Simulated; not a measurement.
# Co2Ge: short molecular dynamics, part 2 of 3

This session takes Co2Ge and sets out to relax the cell and run short molecular dynamics at set temperatures.

DFT PBEsol, scalar-relativistic, plane waves, PAW.

## 3. The relaxation

Contents of input.yaml:

```yaml
crystal:
  lattice:
    - [4.98848386, 0.0, 0.0]
    - [0.0, 3.816331, 0.0]
    - [0.0, 0.0, 7.14423424]
  atoms:
    - { symbol: Co, position: [0.32575797, 0.25, 0.93750488], spin: 0.48 }
    - { symbol: Co, position: [0.82575797, 0.25, 0.56249512], spin: 0.48 }
    - { symbol: Co, position: [0.67424203, 0.75, 0.06249512], spin: 0.48 }
    - { symbol: Co, position: [0.17424203, 0.75, 0.43750488], spin: 0.48 }
    - { symbol: Co, position: [0.96246901, 0.25, 0.22356088], spin: 0.74 }
    - { symbol: Co, position: [0.46246901, 0.25, 0.27643912], spin: 0.74 }
    - { symbol: Co, position: [0.03753099, 0.75, 0.77643912], spin: 0.74 }
    - { symbol: Co, position: [0.53753099, 0.75, 0.72356088], spin: 0.74 }
    - { symbol: Ge, position: [0.29634793, 0.25, 0.60504554] }
    - { symbol: Ge, position: [0.79634793, 0.25, 0.89495446] }
    - { symbol: Ge, position: [0.70365207, 0.75, 0.39495446] }
    - { symbol: Ge, position: [0.20365207, 0.75, 0.10504554] }
basis:
  ecutwfc: 420
kpoints:
  mp_grid: { grid: [8, 10, 6] }
hamiltonian:
  xc: pbesol
scf:
  occupations: { method: gaussian, width: 0.1 }
output:
  forces: true
  stress: true
  eigenvalues: true
  populations: true
  write_density: true
  write_potential: true
  elf: true
  volumetric_format: npy
magnetization:
  spin_polarized: true
relax:
  adjacent_minimum: "off"
  f_tol: 0.005
  max_steps: 80
  cell: { stress_tol: 0.05 }
```

Launch:

```sh
> dft run input.yaml --threads 4 --pin off --max-ram 9216MiB --backend cpu --events-out ev --progress --plain --runs-dir out
```

Output:

```text
Warning: RAYON_NUM_THREADS=4 ignored (pool sized by the plan → 4); use --threads N
Engine: dft, x86_64-unknown-linux-gnu
Pseudopotentials: kind: paw
Pseudopotential: Co, paw, valence charge 17, recommended cutoff 420 eV (normal), Co.paw
Pseudopotential: Ge, paw, valence charge 14, recommended cutoff 420 eV (normal), Ge.paw
Functional definition: PBEsol
  exchange = pbesol_x
  correlation = pbesol_c
Crystal: 12 atoms, lattice volume = 136.010 Å³
Basis set: ecut = 420 eV, 2667 PW (Γ), exchange–correlation on 72×54×96 points (8 copies of the dense FFT grid, shifted against one another)
Bands: 119, of which v1, the nominal top of the filled ones, is band 96 counted from 1 (95 counted from 0)
Symmetry: 8 space group operations
Space group: Pnma (ITA 62), of the structure as read, at distance tolerance 5.1e-5 Å
Magnetic group: BNS 62.441 (UNI 539), of the structure as read, at distance tolerance 5.1e-5 Å
k-points: 120 of 480
Non-local potential: Co, projectors of the file, l = 0: 3, l = 1: 2, l = 2: 3, l = 3: 1
Non-local potential: Ge, projectors of the file, l = 0: 2, l = 1: 2, l = 2: 3, l = 3: 1
PAW form: soft (Blöchl's): semilocal exchange-correlation on the pseudo side does not see the compensation charge
PAW frozen core: Co, regenerated for the run's functional, and the local potential with it (the file was generated under x = pbe(κ = 0.804, μ = 0.2195149727645171), c = pbe(β = 0.06672455060314922))
PAW frozen core: Ge, regenerated for the run's functional, and the local potential with it (the file was generated under x = pbe(κ = 0.804, μ = 0.2195149727645171), c = pbe(β = 0.06672455060314922))
PAW one-centre angular grid: Co, 590 points (default); XC on 64 Gauss nodes
PAW one-centre angular grid: Ge, 590 points (default); XC on 64 Gauss nodes
Initial density: superposition of atomic densities (chi_scale 0.1, normalization cell)
Starting moments: Σ|m| = 4.88 μB on 8 of 12 sites
Initial wavefunctions: pseudopotential atomic-orbital guess
Functional: x = pbesol(κ = 0.804, μ = 0.12345679012345678), c = pbesol(β = 0.046)
SCF iter   1: F=—  HF=-57750.795016 eV  |F-HF|=—  |Δ(HF+E_count)|=         —  Δρ=5.72e-2 (↑3.91e-2 ↓5.72e-2)  dr2=6.43e0  dr2_m=1.55e-1  M=4.554 μB ∫|m|=5.065 μB  β_m=0.30  ethr=3.10e-3  ⟨swp⟩=4.7  Hψ=83554  notcnv=0  defer=1460
Mixer restart at iter 1: flushing history
preconditioner: auto → Kerker (q_TF=auto, 2.890 Å⁻¹)  [metal: Δε(μ)=0.002 eV  Ē_g=13.702 eV  σ=0.100 eV  W_gap=0.01  n_scr=52 (ndim 8)  ℏωp=36.0 eV  f_vac=0.000  D(μ)=15.04/eV (n_scr^D=204)]
spin=Collinear: Kerker preconditioning applied to the charge; magnetization (m = ρ↑ − ρ↓) channel mixes plain (no charge-response kernel on spin).
SCF iter   2: F=—  HF=-57750.183233 eV  |F-HF|=—  |Δ(HF+E_count)|=   6.12e-1  Δρ=2.04e-2 (↑1.61e-2 ↓2.04e-2)  dr2=1.04e0  dr2_m=1.34e-1  M=4.648 μB ∫|m|=5.210 μB  β_m=0.33  ethr=3.10e-3  ⟨swp⟩=2.8  Hψ=43055  notcnv=0  defer=3320
SCF iter   3: F=—  HF=-57754.257669 eV  |F-HF|=—  |Δ(HF+E_count)|=    4.07e0  Δρ=1.84e-2 (↑1.84e-2 ↓1.44e-2)  dr2=1.25e0  dr2_m=7.55e-2  M=4.638 μB ∫|m|=5.256 μB  β_m=0.62  ethr=5.44e-4  ⟨swp⟩=2.0  Hψ=30413  notcnv=0  defer=3320
SCF iter   4: F=—  HF=-57760.145635 eV  |F-HF|=—  |Δ(HF+E_count)|=    5.89e0  Δρ=1.63e-2 (↑1.63e-2 ↓1.45e-2)  dr2=1.43e0  dr2_m=3.59e-3  M=4.522 μB ∫|m|=5.280 μB  β_m=0.83  ethr=5.44e-4  ⟨swp⟩=2.0  Hψ=41309  notcnv=0  defer=3320
SCF iter   5: F=—  HF=-57760.347428 eV  |F-HF|=—  |Δ(HF+E_count)|=   2.02e-1  Δρ=1.25e-2 (↑1.25e-2 ↓1.06e-2)  dr2=3.76e-1  dr2_m=1.67e-3  M=4.347 μB ∫|m|=5.158 μB  β_m=0.75  ethr=5.44e-4  ⟨swp⟩=2.4  Hψ=51793  notcnv=0  defer=3300
SCF iter   6: F=—  HF=-57760.378120 eV  |F-HF|=—  |Δ(HF+E_count)|=   3.07e-2  Δρ=8.44e-3 (↑8.44e-3 ↓6.63e-3)  dr2=1.57e-1  dr2_m=1.13e-3  M=4.346 μB ∫|m|=5.152 μB  β_m=0.84  ethr=1.96e-4  ⟨swp⟩=2.9  Hψ=48829  notcnv=0  defer=3300
SCF iter   7: F=—  HF=-57760.393079 eV  |F-HF|=—  |Δ(HF+E_count)|=         —  Δρ=4.31e-3 (↑4.31e-3 ↓1.60e-3)  dr2=1.69e-2  dr2_m=6.10e-3  M=4.250 μB ∫|m|=5.040 μB  β_m=0.84  ethr=8.16e-5  ⟨swp⟩=2.2  Hψ=42301  notcnv=0  defer=3300
Mixer restart at iter 7: flushing history
SCF iter   8: F=—  HF=-57760.396524 eV  |F-HF|=—  |Δ(HF+E_count)|=   3.44e-3  Δρ=3.09e-3 (↑2.64e-3 ↓3.09e-3)  dr2=2.23e-2  dr2_m=1.97e-4  M=4.254 μB ∫|m|=5.035 μB  β_m=0.68  ethr=8.80e-6  ⟨swp⟩=2.0  Hψ=54852  notcnv=0  defer=3300
SCF iter   9: F=—  HF=-57760.389868 eV  |F-HF|=—  |Δ(HF+E_count)|=   6.66e-3  Δρ=1.33e-3 (↑1.33e-3 ↓7.27e-4)  dr2=2.29e-3  dr2_m=5.99e-4  M=4.233 μB ∫|m|=5.012 μB  β_m=0.69  ethr=8.80e-6  ⟨swp⟩=2.0  Hψ=55346  notcnv=0  defer=3306
SCF iter  10: F=—  HF=-57760.389880 eV  |F-HF|=—  |Δ(HF+E_count)|=   1.19e-5  Δρ=8.05e-4 (↑8.05e-4 ↓5.28e-4)  dr2=3.24e-4  dr2_m=4.52e-4  M=4.210 μB ∫|m|=4.985 μB  β_m=0.65  ethr=1.19e-6  ⟨swp⟩=2.0  Hψ=44579  notcnv=0  defer=3300
SCF iter  11: F=—  HF=-57760.389685 eV  |F-HF|=—  |Δ(HF+E_count)|=   1.95e-4  Δρ=3.85e-4 (↑1.66e-4 ↓3.85e-4)  dr2=2.33e-4  dr2_m=1.61e-5  M=4.197 μB ∫|m|=4.967 μB  β_m=0.72  ethr=1.69e-7  ⟨swp⟩=2.0  Hψ=51335  notcnv=0  defer=3300
SCF iter  12: F=—  HF=-57760.389684 eV  |F-HF|=—  |Δ(HF+E_count)|=   9.04e-7  Δρ=1.85e-4 (↑1.22e-4 ↓1.85e-4)  dr2=4.82e-5  dr2_m=1.39e-5  M=4.191 μB ∫|m|=4.960 μB  β_m=0.82  ethr=1.21e-7  ⟨swp⟩=2.0  Hψ=44085  notcnv=0  defer=3300
SCF iter  13: F=—  HF=-57760.389674 eV  |F-HF|=—  |Δ(HF+E_count)|=   9.85e-6  Δρ=5.17e-5 (↑5.17e-5 ↓3.41e-5)  dr2=1.81e-6  dr2_m=1.03e-6  M=4.181 μB ∫|m|=4.948 μB  β_m=0.91  ethr=2.51e-8  ⟨swp⟩=2.5  Hψ=52355  notcnv=0  defer=3300
SCF iter  14: F=—  HF=-57760.389677 eV  |F-HF|=—  |Δ(HF+E_count)|=   2.41e-6  Δρ=2.38e-5 (↑2.08e-5 ↓2.38e-5)  dr2=1.46e-6  dr2_m=1.14e-7  M=4.181 μB ∫|m|=4.947 μB  β_m=0.96  ethr=9.42e-10  ⟨swp⟩=2.0  Hψ=51733  notcnv=0  defer=3300
SCF iter  15: F=—  HF=-57760.389676 eV  |F-HF|=—  |Δ(HF+E_count)|=   1.15e-7  Δρ=6.26e-6 (↑3.82e-6 ↓6.26e-6)  dr2=6.31e-8  dr2_m=1.34e-8  M=4.180 μB ∫|m|=4.947 μB  β_m=0.98  ethr=7.59e-10  ⟨swp⟩=2.0  Hψ=34741  notcnv=0  defer=3300
SCF iter  16: F=—  HF=-57760.389676 eV  |F-HF|=—  |Δ(HF+E_count)|=   2.82e-8  Δρ=6.57e-6 (↑5.81e-6 ↓6.57e-6)  dr2=1.48e-7  dr2_m=9.03e-10  M=4.180 μB ∫|m|=4.946 μB  β_m=0.98  ethr=3.29e-11  ⟨swp⟩=2.0  Hψ=42994  notcnv=0  defer=3300
SCF iter  17: F=—  HF=-57760.389676 eV  |F-HF|=—  |Δ(HF+E_count)|=   4.52e-9  Δρ=1.89e-6 (↑1.89e-6 ↓1.89e-6)  dr2=1.51e-8  dr2_m=1.95e-10  M=4.180 μB ∫|m|=4.947 μB  β_m=0.91  ethr=3.29e-11  ⟨swp⟩=2.0  Hψ=35308  notcnv=0  defer=3300
SCF iter  18: F=-57760.389676 eV  HF=-57760.389676 eV  |F-HF|=3.59e-8  |Δ(HF+E_count)|=    0.00e0  Δρ=3.69e-6 (↑2.27e-6 ↓3.69e-6)  dr2=4.02e-8  dr2_m=7.13e-10  M=4.180 μB ∫|m|=4.947 μB  ethr=7.84e-12  ⟨swp⟩=10.8  Hψ=178699  notcnv=0
SCF 1 converged in 18 iterations: F = -57760.389676 eV  dr2 = 4.02e-8
relax step   1: F+E_penalty+E_count = -57760.38967643 eV  Δ(F+E_penalty+E_count) = +0.000e0 eV  max|allowed force component| = 1.785e-1 eV/Å  Δτ_max = 0.0000 Å  P = -4.304 GPa  Ω = 136.010 Å³  (18 SCF iters, dr2 threshold 1.00e-7 eV, accepted)
[... from here on, the SCF cycles and remarks between the steps are left out ...]
relax step   2: F+E_penalty+E_count = -57760.43270841 eV  Δ(F+E_penalty+E_count) = -4.303e-2 eV  max|allowed force component| = 1.238e-1 eV/Å  Δτ_max = 0.0054 Å  P = -1.836 GPa  Ω = 134.251 Å³  energy of the carried Pulay correction = +1.432e-3 eV  (10 SCF iters, dr2 threshold 1.20e-6 eV, accepted)
relax step   3: F+E_penalty+E_count = -57760.44789549 eV  Δ(F+E_penalty+E_count) = -1.519e-2 eV  max|allowed force component| = 3.288e-2 eV/Å  Δτ_max = 0.0096 Å  P = +0.324 GPa  Ω = 132.799 Å³  energy of the carried Pulay correction = +2.628e-3 eV  (13 SCF iters, dr2 threshold 1.20e-6 eV, accepted)
relax step   4: F+E_penalty+E_count = -57760.44834156 eV  Δ(F+E_penalty+E_count) = -4.461e-4 eV  max|allowed force component| = 1.375e-2 eV/Å  Δτ_max = 0.0026 Å  P = +0.048 GPa  Ω = 132.944 Å³  energy of the carried Pulay correction = +2.508e-3 eV  (10 SCF iters, dr2 threshold 5.10e-7 eV, accepted)
relax step   5: F+E_penalty+E_count = -57760.44843181 eV  Δ(F+E_penalty+E_count) = -9.025e-5 eV  max|allowed force component| = 5.378e-3 eV/Å  Δτ_max = 0.0032 Å  P = -0.009 GPa  Ω = 132.969 Å³  energy of the carried Pulay correction = +2.487e-3 eV  (11 SCF iters, dr2 threshold 1.37e-8 eV, accepted)
relax step   6: F+E_penalty+E_count = -57760.44845102 eV  Δ(F+E_penalty+E_count) = -1.921e-5 eV  max|allowed force component| = 1.318e-3 eV/Å  Δτ_max = 0.0007 Å  P = -0.001 GPa  Ω = 132.963 Å³  energy of the carried Pulay correction = +2.493e-3 eV  (11 SCF iters, dr2 threshold 1.81e-9 eV, accepted)
relax step   7: F+E_penalty+E_count = -57760.44625558 eV  Δ(F+E_penalty+E_count) = +2.195e-3 eV  max|allowed force component| = 1.292e-3 eV/Å  Δτ_max = 0.0000 Å  P = -0.021 GPa  Ω = 132.963 Å³  stress off target by 2.79e-2 GPa  SCF on the basis re-selected at this cell (its energy is not comparable with the rows above)  (12 SCF iters)
basis re-selected at this cell: Δ(F+E_penalty+E_count) = +2.195e-3 eV, ΔP = -0.020 GPa vs the last step (what re-selecting the basis moved, of the pressure what is left beyond the Pulay correction that the steps carried, after the strain that the cell walked since its last selection, with what the two solves' SCF thresholds leave and, on support functions, any second-order correction that the steps lacked; it is no measure of the basis error at this ecutwfc). This SCF's stress stands 2.79e-2 GPa from its target on what of the cell is left free (relax.cell.stress_tol is 5.00e-2 GPa) and its largest allowed force component is 1.29e-3 eV/Å (relax.f_tol is 5.00e-3 eV/Å): within both
SCF converged after 12 iterations
Magnetization: 2.9288 μB (97.4644 up, 94.5356 down)
Absolute magnetization: 3.5239 μB (∫|ρ↑−ρ↓|, with the PAW one-centre terms)
Spin contamination: 0.0493 ħ² per cell (⟨S²⟩ above its minimum at these occupations)
Per-site moments (μB) at R_I (Å): [(0.30237360321802403, 0.9588118835676015), (0.30237360321802415, 0.9588118835676015), (0.30237360321802376, 0.9588118835676018), (0.3023736032180242, 0.9588118835676015), (0.4985445290010599, 0.9803228204893563), (0.49854452900105944, 0.9803228204893557), (0.4985445290010592, 0.9803228204893555), (0.4985445290010592, 0.980322820489356), (-0.019539073577788585, 0.9588118835676015), (-0.01953907357778882, 0.9588118835676018), (-0.019539073577789133, 0.9588118835676015), (-0.019539073577789164, 0.9588118835676015)]
Free energy (F): -57760.446256 eV
Harris-Foulkes:  -57760.446256 eV  (|F-HF|=0.00e0)
Internal energy: -57760.386875 eV  (E = F + TS)
E sigma→0 (E₀):  -57760.416565 eV
Entropy (-TS):   -0.059381 eV (-4.948 meV/atom)
Fermi energy:    18.786237 eV
--- Per-component energies (eV) ---
  E_band       = -1922.284059
  E_kinetic    = 4111.831248
  E_local      = -29974.045275  (includes V_loc(G=0)·N_el)
  E_nonlocal   = 5366.622782
  E_hartree    = 12842.628526
  E_xc         = -1572.772060
  E_vxc        = -1909.914195  (∫ρ·V_xc dr)
  E_paw        = -19806.454423  (= ΣΔE_a)
  E_vpaw       = -5202.037136  (= ΣTr[D̂ρ^β])
  E_aug_tail   = 0.001478  (compensation charges beyond the density's cutoff)
  E_ewald      = -28733.378249
  E_core_change = 5.179099  (= ΣΔE_core)
  E_smearing   = -0.059381  (= −TS)
  E_closure    = -0.000000  (closes the sum)
  Σ components = -57760.446256   (vs F -57760.446256, Δ=0.00e0)
--- Forces (eV/Å), atoms counted from 1 ---
  atom   1  Co    -0.00076678    -0.00000000    -0.00030543
  atom   2  Co    -0.00076678    -0.00000000     0.00030543
  atom   3  Co     0.00076678     0.00000000     0.00030543
  atom   4  Co     0.00076678     0.00000000    -0.00030543
  atom   5  Co    -0.00107916     0.00000000     0.00005343
  atom   6  Co    -0.00107916     0.00000000    -0.00005343
  atom   7  Co     0.00107916    -0.00000000    -0.00005343
  atom   8  Co     0.00107916    -0.00000000     0.00005343
  atom   9  Ge     0.00103010    -0.00000000    -0.00129198
  atom  10  Ge     0.00103010    -0.00000000     0.00129198
  atom  11  Ge    -0.00103010     0.00000000     0.00129198
  atom  12  Ge    -0.00103010     0.00000000    -0.00129198
  max |Σ_I F_I| component: 8.67e-18 eV/Å
--- Stress (GPa, compression-positive) ---
       -0.027907      -0.000000       0.000000
       -0.000000      -0.013887       0.000000
        0.000000       0.000000      -0.021705
  P = ⅓ Tr σ = -0.0212 GPa (-0.212 kbar)
--- Band table (eV; the first three rows and the last of 240) ---
  k-point 0 ↑: bands = ["-75.8835", "-75.8820", "-75.8648", "-75.8648", "-75.7427", "-75.7413", "-75.7364", "-75.7364", "-39.5004", "-39.4921", "-39.3486", "-39.3470", "-39.3253", "-39.3035", "-39.2909", "-39.2898", "-39.2868", "-39.2814", "-39.2603", "-39.2603", "-39.2318", "-39.2222", "-39.2163", "-39.1985", "-39.1961", "-39.1913", "-39.1697", "-39.1676", "-39.1634", "-39.1582", "-39.1576", "-39.1496", "-5.6585", "-5.6549", "-5.6517", "-5.6511", "-5.6430", "-5.6388", "-5.6374", "-5.6366", "-5.6298", "-5.6160", "-5.6134", "-5.6097", "-5.6037", "-5.6030", "-5.5914", "-5.5877", "-5.5872", "-5.5859", "-5.5844", "-5.5694", "5.7964", "8.1076", "8.4742", "10.1957", "12.5785", "12.7480", "13.9222", "13.9349", "14.2657", "14.6471", "14.7350", "14.9185", "15.1111", "15.2005", "15.3977", "15.4209", "15.6539", "15.8692", "15.9030", "16.0425", "16.0926", "16.2174", "16.5041", "16.5409", "17.0637", "17.0882", "17.1053", "17.1274", "17.3296", "17.3437", "17.5477", "17.6717", "17.6865", "17.6934", "17.7263", "17.8850", "17.8880", "18.0155", "18.0723", "18.2793", "18.2977", "18.3052", "18.4815", "18.4988", "18.6096", "18.6153", "18.9696", "19.4266", "19.9254", "20.5665", "21.0750", "22.0811", "22.1748", "22.5005", "22.5335", "22.8171", "24.2056", "24.2064", "24.2658", "24.8105", "25.9437", "26.0364", "26.6951", "27.4379", "28.1921", "28.3594", "28.7590"]
[... 3 lines left out ...]
--- Relaxed structure (6 steps of the walk, 6 accepted, 1 SCFs on fresh bases) ---
  F+E_penalty+E_count = -57760.44625558 eV   max|allowed force component| = 1.292e-3 eV/Å   (the final SCF, on the basis selected at the relaxed cell)
  cell:  # Å, volume = 132.9629 Å³
    - [4.9493084772323455, 0.0, 0.0]
    - [0.0, 3.7676391838070615, 0.0]
    - [0.0, 0.0, 7.130444619205311]
  atoms:
    - { symbol: Co, position: [0.32638837175457275, 0.24999999999999997, 0.9355481826469282] }
    - { symbol: Co, position: [0.8263883717545727, 0.24999999999999997, 0.5644518173530717] }
    - { symbol: Co, position: [0.6736116282454274, 0.75, 0.06445181735307191] }
    - { symbol: Co, position: [0.1736116282454273, 0.75, 0.4355481826469281] }
    - { symbol: Co, position: [0.9605701432903706, 0.24999999999999997, 0.22133013891808653] }
    - { symbol: Co, position: [0.460570143290371, 0.24999999999999997, 0.2786698610819134] }
    - { symbol: Co, position: [0.039429856709628966, 0.75, 0.7786698610819134] }
    - { symbol: Co, position: [0.5394298567096291, 0.75, 0.7213301389180865] }
    - { symbol: Ge, position: [0.29883430352255635, 0.24999999999999997, 0.6055796996350333] }
    - { symbol: Ge, position: [0.7988343035225566, 0.24999999999999997, 0.8944203003649664] }
    - { symbol: Ge, position: [0.7011656964774433, 0.75, 0.39442030036496656] }
    - { symbol: Ge, position: [0.20116569647744356, 0.75, 0.10557969963503346] }
--- Löwdin populations: 12 sites ---
  site symbol       q [e]    m [muB]
     0     Co     16.6208     0.3019
     1     Co     16.6208     0.3019
     2     Co     16.6208     0.3019
     3     Co     16.6208     0.3019
     4     Co     16.6002     0.5028
     5     Co     16.6002     0.5028
     6     Co     16.6002     0.5028
     7     Co     16.6002     0.5028
     8     Ge     14.4229    -0.0507
     9     Ge     14.4229    -0.0507
    10     Ge     14.4229    -0.0507
    11     Ge     14.4229    -0.0507
  spilling = 0.007420 (of n_electrons = 192.000000)
```

It took 27 min on 4 threads of Intel Xeon at 2.50GHz (Skylake/Cascade Lake), shared host; peak memory 2.9 GiB.

Step by step:

| step | energy from step 1 (eV/cell) | largest force component (eV/Å) | pressure (GPa) | volume (Å³) |
| --- | --- | --- | --- | --- |
| 1 | 0.0000 | 0.1785 | -4.30 | 136.01 |
| 2 | -0.0430 | 0.1238 | -1.84 | 134.25 |
| 3 | -0.0582 | 0.0329 | 0.32 | 132.80 |
| 4 | -0.0587 | 0.0137 | 0.05 | 132.94 |
| 5 | -0.0588 | 0.0054 | -0.01 | 132.97 |
| 6 | -0.0588 | 0.0013 | 0.00 | 132.96 |
| 7 | -0.0566 | 0.0013 | -0.02 | 132.96 |

Step 1 is the start. Step 7 repeats the geometry before it on a plane-wave basis chosen anew for that cell, so its energy need not be comparable with the rows above.

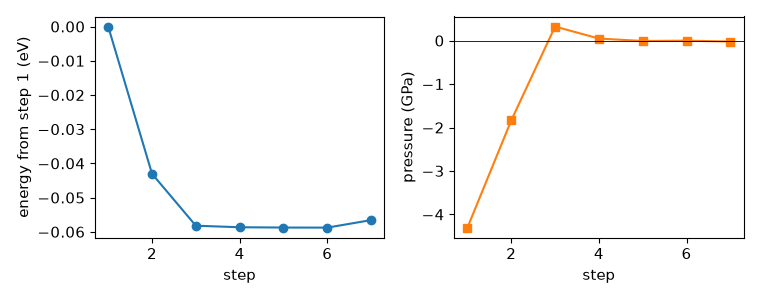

Energy and pressure along the relaxation.

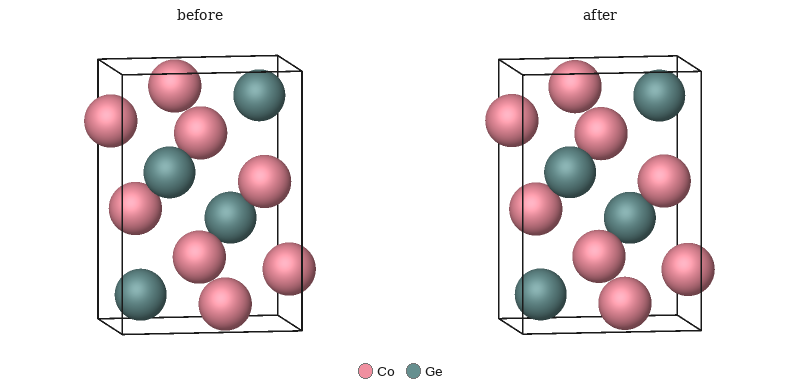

Before and after, at one scale. The change is too small to see at this scale.

|  | before | after | change |
| --- | --- | --- | --- |
| a (Å) | 4.988 | 4.949 | -0.8 % |
| b (Å) | 3.816 | 3.768 | -1.3 % |
| c (Å) | 7.144 | 7.130 | -0.2 % |
| volume (Å³/atom) | 11.33 | 11.08 | -2.2 % |
| shortest distance (Å) | 2.333 | 2.324 | -0.4 % |
| space group (0.01 Å) | Pnma | Pnma | same |

The run keeps the 8 symmetry operations of the start, so it could not have lowered the symmetry.

Per atom:

```csv
atom,moment in the atom's sphere (μB),Löwdin electrons
Co1,0.30,16.62
Co2,0.30,16.62
Co3,0.30,16.62
Co4,0.30,16.62
Co5,0.50,16.60
Co6,0.50,16.60
Co7,0.50,16.60
Co8,0.50,16.60
Ge9,-0.02,14.42
Ge10,-0.02,14.42
Ge11,-0.02,14.42
Ge12,-0.02,14.42
```

The Löwdin counts miss 1.42 of the 192 electrons, which the atomic orbitals do not span, so they are no charges.

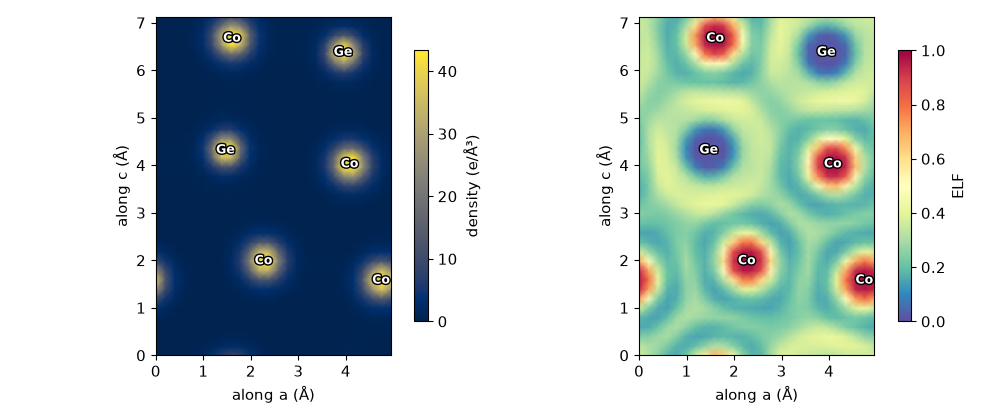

Density (left) and ELF (right) in a lattice plane of the grid's cell (edges 4.95 and 7.13 Å, at 0.250 of the third edge), which holds Co and Ge. Only atoms in the plane are labelled; the density scale stops at 43.33 e/Å³. Both are smooth fields of the valence electrons: close to the nuclei they are not physical.

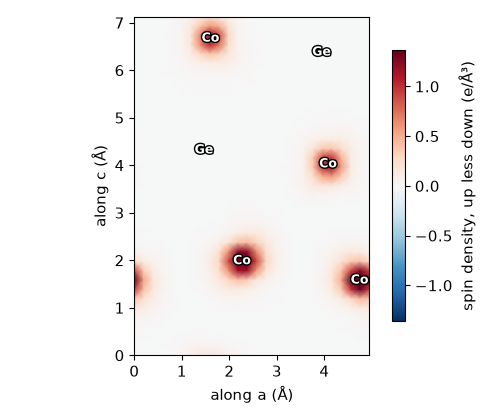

Spin density in a lattice plane of the grid's cell (edges 4.95 and 7.13 Å, at 0.250 of the third edge), which holds Co and Ge.

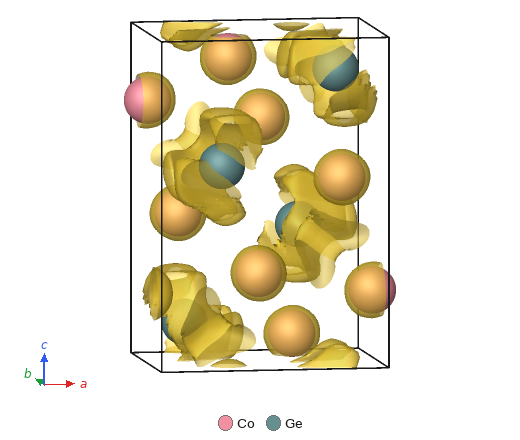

Surface of ELF = 0.41, drawn in one cell.

Maxima of ELF outside the ion cores: 0.47 beside Ge, off the lines to its neighbours, 1.2 Å from Ge.

(Continued in part 3 of 3.)
